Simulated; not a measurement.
# How the atoms sit in BN

BN in the orthorhombic space group Fmm2; a = 2.490 Å, b = 6.556 Å and c = 4.306 Å. The picture shows the structure after relaxing cell and atoms with LDA.

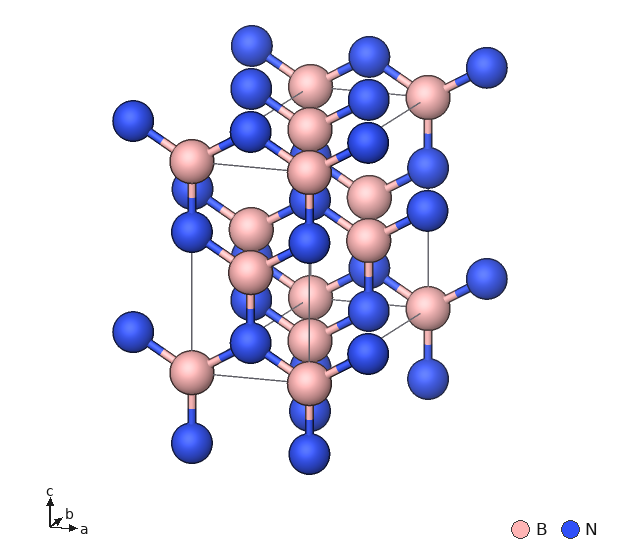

Atoms beyond the cell are drawn where they complete the neighbours of those inside.

## Read from the plot

1. How many N atoms surround each B, and how are they arranged?
2. And seen from N: to which atoms is it bound?
3. Which formula do these two numbers give?

## Answers

1. Three N, in a flat triangle, 1.44 Å away.
2. To three B.
3. Each B has 3 bonds to N and each N has 3 to B, so there is 3/3 = 1 N for each B: BN.

BN normally takes another structure (P6₃/mmc).

Measured cost: 4.9 s on 4 threads of Arm Neoverse V1, shared host (cell relaxation, LDA, BN, 2 atoms, k-mesh 12×12×12, cutoff 420 eV).
